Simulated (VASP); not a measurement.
# BaTiO3: 7 runs along one coordinate

System: BaTiO3 (Amm2, 5 atoms in the cell).
Method: Kohn-Sham DFT of a periodic cell, PBEsol, VASP PAW PBE potentials, recommended, no spin polarisation (VASP 6.6.1).

The 7 runs differ only in the geometry, by an even scaling of the cell at fixed fractional positions. The structure derives from an entry of the Crystallography Open Database.

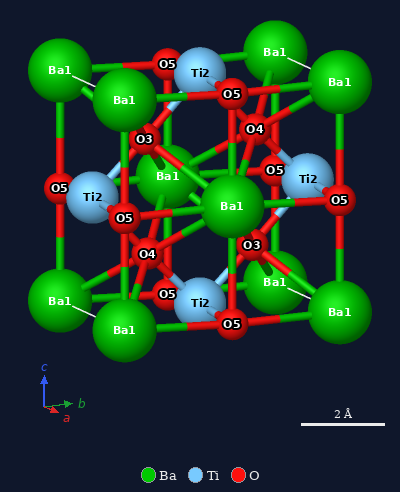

Figure 1. The structure of run 4 (ball-and-stick view of the cell 2 times as large as that of the calculation, set on its symmetry axes, seen slightly off an axis; atoms are numbered from 1 in the order of the input).

**INCAR of run 4**
```
SYSTEM = BaTiO3
ALGO = Normal
EDIFF = 1E-7
ENCUT = 520
GGA = PS
ISIF = 2
ISMEAR = -1
KPAR = 2
LASPH = .True.
LCHARG = .True.
LREAL = .False.
LVHAR = .True.
LWAVE = .False.
NBANDS = 28
NELM = 100
PREC = Accurate
SIGMA = 0.05
```

**KPOINTS of run 4**
```
k-points
0
Gamma
  7 7 7
  0 0 0
```

**POSCAR of run 4**
```
BaTiO3
1.0
    3.9855000000      0.0000000000      0.0000000000
    0.0000000000      2.8369000000      2.8451500000
    0.0000000000     -2.8369000000      2.8451500000
Ba Ti O
1 1 3
Direct
    0.0000000000      0.0000000000      0.0000000000
    0.5000000000      0.5124000000      0.5124000000
    0.5000000000      0.9918400000      0.5052400000
    0.5000000000      0.5052400000      0.9918400000
    0.0000000000      0.4874000000      0.4874000000
```

Command:
```bash
cat potpaw_PBE.64/Ba_sv/POTCAR potpaw_PBE.64/Ti_sv/POTCAR potpaw_PBE.64/O/POTCAR > POTCAR
mpirun -np 2 vasp_std > vasp.out
```

Lattice vectors (Å) and fractional positions of run 4:
```
   3.985500    0.000000    0.000000
   0.000000    2.836900    2.845150
   0.000000   -2.836900    2.845150
Ba  0.000000  0.000000  0.000000
Ti  0.500000  0.512400  0.512400
O   0.500000  0.991840  0.505240
O   0.500000  0.505240  0.991840
O   0.000000  0.487400  0.487400
```

Run 3 has the same physical settings and fractional positions; its lattice vectors (Å) are:
```
   3.958751    0.000000    0.000000
   0.000000    2.817860    2.826054
   0.000000   -2.817860    2.826054
```

**Results, with one run withheld**

| run | volume per atom (Å³) | free energy per atom, from the lowest run given (meV) | pressure (GPa) | gap on the mesh (eV) |
| --- | --- | --- | --- | --- |
| 1 | 12.095 | 17.72 | 9.79 | 2.00 |
| 2 | 12.353 | 5.33 | 5.36 | 1.96 |
| 3 | 12.610 | ? | ? | ? |
| 4 | 12.867 | 0.00 | −2.13 | 1.88 |
| 5 | 13.125 | 5.72 | −5.29 | 1.84 |
| 6 | 13.382 | 16.25 | −8.11 | 1.80 |
| 7 | 13.639 | 31.09 | −10.65 | 1.76 |

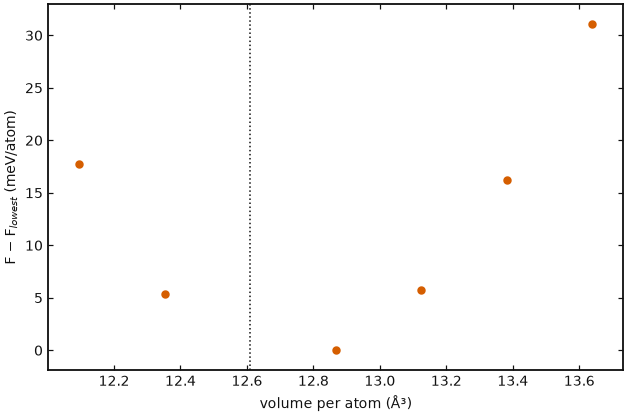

Figure 2. Free energy per atom of the runs given; the dotted line marks run 3.

Fit the runs given and predict run 3.

A cubic polynomial in V^(−2/3) (the Birch–Murnaghan form), fitted to the 6 runs given, misses them by under 0.01 meV per atom. With x = V^(−2/3) − 0.18189 Å⁻², it reads F = 0.31255 − 1490.8 x + 4.6425e+05 x² + 4.8434e+05 x³ (meV per atom). At run 3 it gives −0.33 meV per atom, and the run itself gives −0.34. The slope of the fit gives a pressure −dF/dV of 1.59 GPa there, and the run prints 1.41 GPa. The two needn't agree exactly: the fit is approximate, and the printed stress is taken on a finite basis. The fit has its minimum at 12.723 Å³ per atom, where V d²F/dV² gives 176 GPa. Cell shape and fractional positions are held, so this is the stiffness under even scaling; the relaxed bulk modulus wasn't computed. The gap on the mesh goes, without turning, from 2.00 eV in run 1 to 1.76 eV in run 7; run 3 has 1.92 eV. These are gaps of this functional on this mesh, which can miss the band edges; they aren't the measured gap.

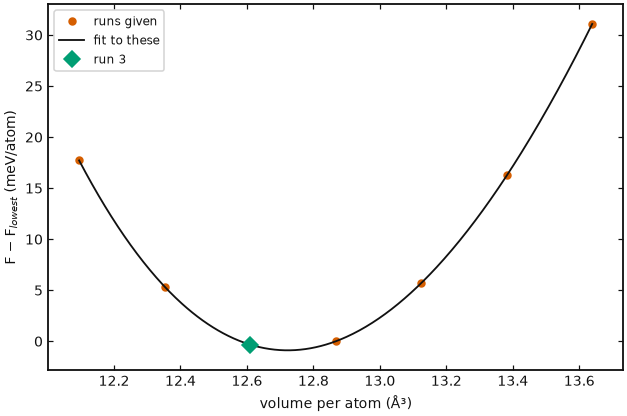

Figure 3. The fit and the withheld run.

**OSZICAR and lines of OUTCAR (run 3)**
```
N       E                     dE             d eps       ncg     rms          rms(c)
DAV:   1     0.435795798924E+03    0.43580E+03   -0.20861E+04  3584   0.156E+03
DAV:   2    -0.453378296573E+01   -0.44033E+03   -0.41878E+03  4044   0.429E+02
DAV:   3    -0.498501827026E+02   -0.45316E+02   -0.44884E+02  4940   0.135E+02
DAV:   4    -0.520914260362E+02   -0.22412E+01   -0.22363E+01  5472   0.256E+01
DAV:   5    -0.521500053570E+02   -0.58579E-01   -0.58566E-01  4780   0.336E+00    0.232E+01
DAV:   6    -0.421980524862E+02    0.99520E+01   -0.52114E+01  5244   0.664E+01    0.984E+00
DAV:   7    -0.421313644200E+02    0.66688E-01   -0.88861E+00  4780   0.216E+01    0.695E+00
DAV:   8    -0.419733327763E+02    0.15803E+00   -0.87226E-01  4340   0.885E+00    0.266E+00
DAV:   9    -0.419979474511E+02   -0.24615E-01   -0.19823E-01  4816   0.284E+00    0.125E+00
DAV:  10    -0.419792483242E+02    0.18699E-01   -0.10209E-01  4296   0.322E+00    0.247E-01
DAV:  11    -0.419788202638E+02    0.42806E-03   -0.37330E-03  4460   0.465E-01    0.527E-02
DAV:  12    -0.419788079916E+02    0.12272E-04   -0.19290E-04  4504   0.116E-01    0.315E-02
DAV:  13    -0.419787937431E+02    0.14248E-04   -0.17720E-04  4564   0.140E-01    0.230E-02
DAV:  14    -0.419787902753E+02    0.34678E-05   -0.28052E-05  4452   0.461E-02    0.619E-03
DAV:  15    -0.419787901748E+02    0.10049E-06   -0.14748E-06  4380   0.983E-03    0.588E-03
DAV:  16    -0.419787899627E+02    0.21213E-06   -0.68856E-07  4196   0.703E-03    0.164E-03
DAV:  17    -0.419787899573E+02    0.53369E-08   -0.14825E-07  2956   0.372E-03
   1 F= -.41978790E+02 E0= -.41978790E+02  d E =-.453086E-09
[... from OUTCAR:]
  free energy    TOTEN  =       -41.97878996 eV
  energy without entropy =      -41.97878996  energy(sigma->0) =      -41.97878996
 E-fermi :   4.7616     XC(G=0): -11.6019     alpha+bet :-14.7879
  free  energy   TOTEN  =       -41.9787899573 eV
  energy  without entropy=      -41.9787899569  energy(sigma->0) =      -41.97878996
```

Wall time of the runs with 5 atoms in the input: PBEsol single point, 49 s; PBEsol equation of state (6 runs), 46 to 57 s each. They ran on 2 MPI ranks of Intel Xeon Platinum 8488C (Sapphire Rapids). This isn't a like-for-like benchmark. The hosts were shared, so the times are rough.
